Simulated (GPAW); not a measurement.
**FeS2 (Marcasite): one start, several treatments of the self-energy**

Aim: compare treatments of exchange, screening and correlation for the gap of FeS2 (Marcasite).

Method: LDA and many-body steps on it, plane waves, in GPAW 26.7.0.

The database entry behind the starting cell differs from later determinations by our own check (an axis about 0.6 % short against later determinations), so it need not match the best structure at ambient conditions.

## 1. Set-up

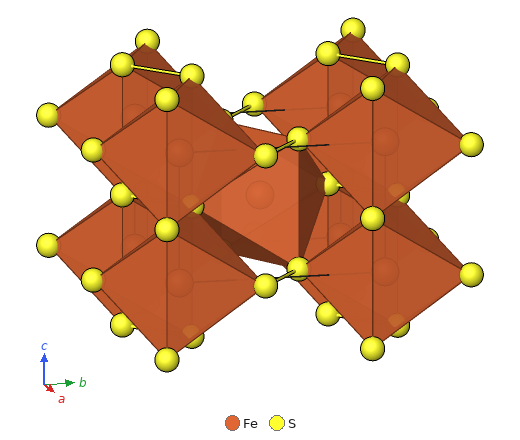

The cell as given, slightly off an axis (iron orange, sulfur yellow). Some periodic images of atoms are drawn too.

As a file:

```xyz
6
Lattice="4.4400 0.0000 0.0000 0.0000 5.3900 0.0000 0.0000 0.0000 3.3700" Properties=species:S:1:pos:R:3 pbc="T T T"
Fe    0.0000    0.0000    0.0000
Fe    2.2200    2.6950    1.6850
S     0.9013    2.0212    0.0000
S     1.3187    4.7162    1.6850
S     3.5387    3.3687    0.0000
S     3.1213    0.6737    1.6850
```

The cell and positions come from the Crystallography Open Database and are kept as given unless a step says otherwise.

## 2. Empty states on the mesh, 4×4×4 mesh, 141 bands

This step: GPAW 26.7.0; DFT, LDA, plane waves, PAW.

The sums over transitions need many empty states on a uniform mesh; this step solves for them.

File run.py:

```python
import json
import numpy as np
from gpaw.mpi import world
from gpaw import GPAW

calc = GPAW('gs.gpw').fixed_density(kpts={'size': (4, 4, 4), 'gamma': True},
    nbands=164,
    convergence={'bands': 141},
    txt='nscf.txt')
calc.write('full.gpw', mode='all')
res = {}
kpts = calc.get_ibz_k_points()
res['kpts'] = kpts
res['eigenvalues'] = [calc.get_eigenvalues(kpt=k) for k in range(len(kpts))]
res['n_electrons'] = calc.get_number_of_electrons()

if world.rank == 0:
    with open('result.json', 'w') as f:
        json.dump(res, f, default=lambda x: x.tolist())
```

Run with:

```sh
mpirun -n 4 gpaw python run.py
```

Numbers of over 12 decimals in the logs are rounded to 6 here.

Output:

```text
Diagonalizing LCAO Hamiltonian
Converting LCAO to pw mode
convergence criteria:
- Maximum integral of absolute [eigenst]ate change: 4e-08 eV^2 / valence electron
maximum number of iterations: 100

SCF iterations
|iter     |     time |      energy | eigst |  dens |
|iter:   1|  |             | +4.23 |       |
|iter:   2|  |             | +3.08 |       |
|iter:   3|  |             | +1.88 |       |
[...]
|iter:  15|  |             | -6.77 |       |
|iter:  16|  |             | -7.30 |       |
|iter:  17|  |             | -7.59c|       |
SCF steps: 17
  __  _  _
 | _ |_)|_||  |
 |__||  | ||/\| - 26.7.0

Input parameters:
  mode=PW(ecut=600.0),
  convergence={'bands': 141},
  gpts=array([27, 32, 20]),
  kpts=MonkhorstPack(size=(4, 4, 4), gamma=True),
  maxiter=100,
  nbands=164,
  occupations=Occupations(name='fermi-dirac', width=0.001, fixmagmom=False),
  parallel={},
  xc=XC(name='LDA')
# Writing to full.gpw (mode='all')
  [... matrices ...]

timing:  # [seconds]
  Total: 0.119  # ━━━━━━━━━━━━━━━━━━━━━━━━━━━━━━━━━━━━━━━━━━━━━━━━━━━━━━━━━━━
```

The job ended after 69 s (4 MPI ranks of Intel Xeon Platinum 8375C at 2.90GHz (Ice Lake), shared host; peak memory 1.1 GiB; 4.6 min of CPU time).

This step gave:

```
gap                                                           : 0.7619 eV
k of the valence top                                          : 0.25, 0, 0.25
k of the conduction bottom                                    : 0, 0.5, 0.5
least direct gap                                              : 1.072 eV
k points computed                                             : 30
lowest point of the top converged band, above the valence top : 59.9815 eV
```

On this mesh the gap is 0.762 eV.

## 3. G0W0, Godby-Needs plasmon pole

Now the one-shot GW correction: screening in the RPA, then the self-energy of the levels asked for.

This step: G0W0 with a vertex from the rALDA kernel on LDA, plane waves, PAW.

File run.py:

```python
import json
import numpy as np
from gpaw.mpi import world
from gpaw.response.g0w0 import G0W0

gw = G0W0('full.gpw',
    filename='gw',
    kpts=[0, 8, 10, 13],
    bands=(18, 22),
    ecut=80,
    nbands=131,
    integrate_gamma='WS',
    ppa=True,
    xc='rALDA',
    fxc_mode=None,
    fxc_modes=['GWP', 'GWS', 'GWG'],
    do_GW_too=True)
gw.calculate()
res = {mode: {k: v for k, v in r.items() if k != 'sigma_eskwn'}
       for mode, r in gw.all_results.items()}

if world.rank == 0:
    with open('result.json', 'w') as f:
        json.dump(res, f, default=lambda x: x.tolist())
```

Run with:

```sh
mpirun -n 4 gpaw python run.py
```

Output:

```text
Using integrator: PointIntegrator
FrequencyGridDescriptor(from 0.000+0.000j to 0.000+27.211j eV, 2 points)
Nonperiodic BCs:  [False False False]
Using integrator: PointIntegrator
FrequencyGridDescriptor(from 0.000+0.000j to 0.000+27.211j eV, 2 points)
Nonperiodic BCs:  [False False False]
  ___  _ _ _
 |   || | | |
 | | || | | |
 |__ ||_____|
 |___|

BZ k-points: Symmetries present (total): 4

  [... matrices ...]
64 k-points: 4 x 4 x 4 Monkhorst-Pack grid + [1/8,1/8,1/8]
30 k-points in the irreducible part of the Brillouin zone
       k-points in crystal coordinates                weights
   0:     0.00000000    0.00000000    0.00000000          1/64
   1:     0.00000000    0.00000000    0.25000000          2/64
   2:     0.00000000    0.00000000    0.50000000          1/64
   3:     0.00000000    0.25000000    0.00000000          2/64
   4:     0.00000000    0.25000000    0.25000000          4/64
   5:     0.00000000    0.25000000    0.50000000          2/64
   6:     0.00000000    0.50000000    0.00000000          1/64
   7:     0.00000000    0.50000000    0.25000000          2/64
   8:     0.00000000    0.50000000    0.50000000          1/64
   9:     0.25000000   -0.25000000    0.00000000          2/64
          ...
  29:     0.50000000    0.50000000    0.50000000          1/64

Distributing spins, k-points and bands (1 x 4 x 4) over 4 processes
Number of blocks: 1

Quasi particle states:
k-points (IBZ indices): [0, 8, 10, 13]
Band range: (18, 22)
  [... matrices ...]
Computational parameters:
Plane wave cut-off: 80 eV
Number of bands: 131
Coulomb cutoff: None
Broadening: 0.1 eV

fxc modes: GW, GWG, GWP, GWS
Kernel: rALDA
Using Godby-Needs plasmon-pole approximation:
  Fitting energy: i*E0, E0 = 1.000 Hartree
Summing all q:

Calculating screened Coulomb potential
No Coulomb truncation
FrequencyGridDescriptor(from 0.000+0.000j to 0.000+27.211j eV, 2 points)
Removing empty qpoint cache files...

Calculating chi0 body with:
    Ground state adapter containing:
    Number of spins: 1
    Number of kpoints: 64
    Number of irreducible kpoints: 30
    Number of completely occupied states: 20
    Number of partially occupied states: 20
    Occupied states memory: 5.2734375 M / cpu

    Linear response parametrization:
    q_c: [0.0, 0.0, 0.0]
    Number of frequency points: 2
    Planewave cutoff: 80.0
    Number of bands: 131
    Number of planewaves: 125
    Broadening (eta): 1e-06
    comm.size: 4
    kncomm.size: 4
    blockcomm.size: 1

    Memory estimate of potentially large arrays:
        chi0_wGG: 0.476837 M / cpu
Integrating chi0 body.

Symmetries of q_c:
    Direct symmetries (Uq -> q): 4
    Indirect symmetries (TUq -> q): 0
In total 4 allowed symmetries.

  [... matrices ...]
30 groups of equivalent kpoints. 53.125% reduction.

Integral kind: response function
Integrating chi0 head and wings.

Symmetries of q_c:
    Direct symmetries (Uq -> q): 4
    Indirect symmetries (TUq -> q): 0
In total 4 allowed symmetries.

  [... matrices ...]
30 groups of equivalent kpoints. 53.125% reduction.

Integral kind: response function wings
Calculating rALDA kernel at 80.0 eV cutoff
q point 0 complete
q point 1 complete
q point 2 complete
q point 3 complete
q point 4 complete
q point 5 complete
[...]
q point 13 complete
q point 14 complete
q point 15 complete
[... the further q-points ...]

Results:
f:      Occupation numbers
eps:     KS-eigenvalues [eV]
vxc:     KS vxc [eV]
exx:     Exact exchange [eV]
sigma:   Self-energies [eV]
dsigma:  Self-energy derivatives
Z:       Renormalization factors
qp:      QP-energies [eV]

k-point 0 (0): (0.000, 0.000, 0.000)                GWP
band       f     eps     vxc     exx   sigma  dsigma       Z      qp
                                                                  GWP
  18   1.000   8.589 -29.479 -33.436   5.007  -0.458   0.686   9.309
  19   1.000   8.831 -28.649 -30.392   2.791  -0.433   0.698   9.562
  20   0.000  10.541 -16.007 -11.995  -3.294  -0.282   0.780  11.102
  21   0.000  10.759 -30.646 -25.942  -3.384  -0.432   0.698  11.681
                                                                  GWS
  18   1.000   8.589 -29.479 -33.436   4.929  -0.407   0.711   9.280
  19   1.000   8.831 -28.649 -30.392   2.902  -0.381   0.724   9.670
[...]
GWG
[...]
GW
[...]
k-point 1 (8): (0.000, 0.500, 0.500)                GWP
band       f     eps     vxc     exx   sigma  dsigma       Z      qp
                                                                  GWP
[...]
GWS
[...]
GWG
[...]
GW
[...]
k-point 2 (10): (0.250, -0.250, 0.250)                GWP
band       f     eps     vxc     exx   sigma  dsigma       Z      qp
                                                                  GWP
[...]
GWS
[...]
GWG
[...]
GW
[...]
k-point 3 (13): (0.250, 0.000, 0.250)                GWP
band       f     eps     vxc     exx   sigma  dsigma       Z      qp
                                                                  GWP
[...]
GWS
[...]
GWG
[...]
GW
[...]
19   1.000   9.379 -28.454 -32.736   5.050  -0.407   0.711   9.925
  20   0.000  10.618 -27.311 -20.843  -4.982  -0.377   0.726  11.697
  21   0.000  10.994 -27.384 -21.845  -4.178  -0.378   0.726  11.982
```

Elapsed: 15 min, on 4 MPI ranks; peak memory 4.2 GiB; 61 min of CPU time.

This step gave:

* gap with the vertex in the polarisability: 1.084 eV
* gap with the vertex in the self-energy: 1.476 eV
* gap with the vertex in both: 1.315 eV
* G0W0 gap on the mesh: 1.253 eV
* least direct G0W0 gap on the computed points: 1.579 eV
* Z at the valence top: 0.7109
* Z at the conduction bottom: 0.7889
* starting gap on the mesh: 0.7619 eV
* k of the valence top: 0.25, 0, 0.25
* k of the conduction bottom: 0, 0, 0

The gap on the mesh goes from 0.76 eV to 1.25 eV, a correction of +0.49 eV.

## 4. G0W0 with rALDA vertex

Edit run.py of step 3 so:

```diff
@@ -9,4 +9,4 @@
     bands=(18, 22),
-    ecut=80,
-    nbands=131,
+    ecut=48,
+    nbands=60,
     integrate_gamma='WS',
@@ -14,5 +14,3 @@
     xc='rALDA',
-    fxc_mode=None,
-    fxc_modes=['GWP', 'GWS', 'GWG'],
-    do_GW_too=True)
+    fxc_mode='GWG')
 gw.calculate()
```

Run with:

```sh
mpirun -n 4 gpaw python run.py
```

Output:

```text
Using integrator: PointIntegrator
FrequencyGridDescriptor(from 0.000+0.000j to 0.000+27.211j eV, 2 points)
Nonperiodic BCs:  [False False False]
Using integrator: PointIntegrator
FrequencyGridDescriptor(from 0.000+0.000j to 0.000+27.211j eV, 2 points)
Nonperiodic BCs:  [False False False]
  ___  _ _ _
 |   || | | |
 | | || | | |
 |__ ||_____|
 |___|

BZ k-points: Symmetries present (total): 4

  [... matrices ...]
64 k-points: 4 x 4 x 4 Monkhorst-Pack grid + [1/8,1/8,1/8]
30 k-points in the irreducible part of the Brillouin zone
       k-points in crystal coordinates                weights
   0:     0.00000000    0.00000000    0.00000000          1/64
   1:     0.00000000    0.00000000    0.25000000          2/64
   2:     0.00000000    0.00000000    0.50000000          1/64
[...]
9:     0.25000000   -0.25000000    0.00000000          2/64
          ...
  29:     0.50000000    0.50000000    0.50000000          1/64

Distributing spins, k-points and bands (1 x 4 x 4) over 4 processes
Number of blocks: 1

Quasi particle states:
k-points (IBZ indices): [0, 8, 10, 13]
Band range: (18, 22)
  [... matrices ...]
Computational parameters:
Plane wave cut-off: 48 eV
Number of bands: 60
Coulomb cutoff: None
Broadening: 0.1 eV

fxc modes: GWG
Kernel: rALDA
Using Godby-Needs plasmon-pole approximation:
  Fitting energy: i*E0, E0 = 1.000 Hartree
Summing all q:

Calculating screened Coulomb potential
No Coulomb truncation
FrequencyGridDescriptor(from 0.000+0.000j to 0.000+27.211j eV, 2 points)
Removing empty qpoint cache files...

Calculating chi0 body with:
    Ground state adapter containing:
    Number of spins: 1
    Number of kpoints: 64
    Number of irreducible kpoints: 30
    Number of completely occupied states: 20
[...]
Integrating chi0 body.

Symmetries of q_c:
    Direct symmetries (Uq -> q): 4
    Indirect symmetries (TUq -> q): 0
In total 4 allowed symmetries.

  [... matrices ...]
30 groups of equivalent kpoints. 53.125% reduction.

Integral kind: response function
Integrating chi0 head and wings.

Symmetries of q_c:
    Direct symmetries (Uq -> q): 4
    Indirect symmetries (TUq -> q): 0
In total 4 allowed symmetries.

  [... matrices ...]
30 groups of equivalent kpoints. 53.125% reduction.

Integral kind: response function wings
Calculating rALDA kernel at 48.0 eV cutoff
q point 0 complete
q point 1 complete
q point 2 complete
[...]
q point 14 complete
q point 15 complete
[... the further q-points ...]

Results:
f:      Occupation numbers
eps:     KS-eigenvalues [eV]
vxc:     KS vxc [eV]
exx:     Exact exchange [eV]
sigma:   Self-energies [eV]
dsigma:  Self-energy derivatives
Z:       Renormalization factors
qp:      QP-energies [eV]

k-point 0 (0): (0.000, 0.000, 0.000)                GWG
band       f     eps     vxc     exx   sigma  dsigma       Z      qp
                                                                  GWG
  18   1.000   8.589 -29.479 -33.436   5.451  -0.437   0.696   9.629
  19   1.000   8.831 -28.649 -30.392   3.466  -0.404   0.712  10.058
  20   0.000  10.541 -16.007 -11.995  -2.457  -0.248   0.801  11.787
[...]
k-point 1 (8): (0.000, 0.500, 0.500)                GWG
band       f     eps     vxc     exx   sigma  dsigma       Z      qp
                                                                  GWG
[...]
k-point 2 (10): (0.250, -0.250, 0.250)                GWG
band       f     eps     vxc     exx   sigma  dsigma       Z      qp
                                                                  GWG
[...]
k-point 3 (13): (0.250, 0.000, 0.250)                GWG
band       f     eps     vxc     exx   sigma  dsigma       Z      qp
                                                                  GWG
[...]
20   0.000  10.618 -27.311 -20.843  -4.033  -0.368   0.731  12.398
  21   0.000  10.994 -27.384 -21.845  -3.327  -0.368   0.731  12.612
```

Elapsed: 3.6 min, on 4 MPI ranks; peak memory 2.4 GiB.

This step gave:

| Quantity | Value |
| --- | --- |
| quasiparticle gap on the mesh | 1.532 eV |
| least direct quasiparticle gap on the computed points | 1.729 eV |
| Z at the valence top | 0.7111 |
| Z at the conduction bottom | 0.8013 |
| starting gap on the mesh | 0.7619 eV |
| k of the valence top | 0.25, 0, 0.25 |
| k of the conduction bottom | 0, 0, 0 |

Against G0W0 in GPAW (4×4×4 mesh, 131 bands, screening to 80 eV, Godby-Needs plasmon pole), the gap moves by +0.278 eV.

## 5. Side by side

Times are wall times on 4 MPI ranks of Intel Xeon Platinum 8375C at 2.90GHz (Ice Lake), shared host, good to a factor of about two.

| run | mesh | bands | screening cutoff (eV) | DFT gap (eV) | gap on the mesh (eV) | direct (eV) | time |
| --- | --- | --- | --- | --- | --- | --- | --- |
| G0W0, Godby-Needs plasmon pole | 4×4×4 | 131 | 80 | 0.762 | 1.253 | 1.579 | 15 min |
| G0W0 with rALDA vertex | 4×4×4 | 60 | 48 | 0.762 | 1.532 | 1.729 | 3.6 min |

## 6. What came out

| Quantity | Value |
| --- | --- |
| G0W0, Godby-Needs plasmon pole | 1.253 eV |
| G0W0 with rALDA vertex | 1.532 eV |
| known limits | not at the basis limit; no spin polarisation; d states lean on the start; coarse k mesh |

**Reading.** G0W0 with rALDA vertex: +0.278 eV against G0W0, Godby-Needs plasmon pole, at other bands or cutoff, so not like for like. With the rALDA kernel as a vertex the gap is 1.08 eV (in the polarisability), 1.48 eV (in the self-energy) and 1.32 eV (in both), against 1.25 eV without. Bands and cutoff are finite, so the gap is not at the basis limit. The miss can reach some tenths of an eV and take either sign; the mesh is an error of its own. These stock PAW sets were not made for GW. The 4×4×4 mesh is coarse for this cell, which bears on the long-range parts of exchange and screening. The runs have no spin polarisation. For a closed low-spin shell that is the natural state; where a d or f shell is open it is a constraint, and the gap is then not the crystal's own. With d states at the gap, one-shot GW leans hard on its start.

[Paths, hosts, dates, memory and timing lines, banners, echoed tables and standing remarks are left out of the program output.]

[Logs are printed without paths, hosts, clocks, repeated set-up lines and the standing remarks that a program may print on its own settings, such as how far it seeks lower states.]

[Runs of the session that timed out or met a known fault of the program may be left out.]

[Hosts, paths, dates, database ids (printed as entryN), source tags and the programs' standing remarks are cut or masked in the printed files.]
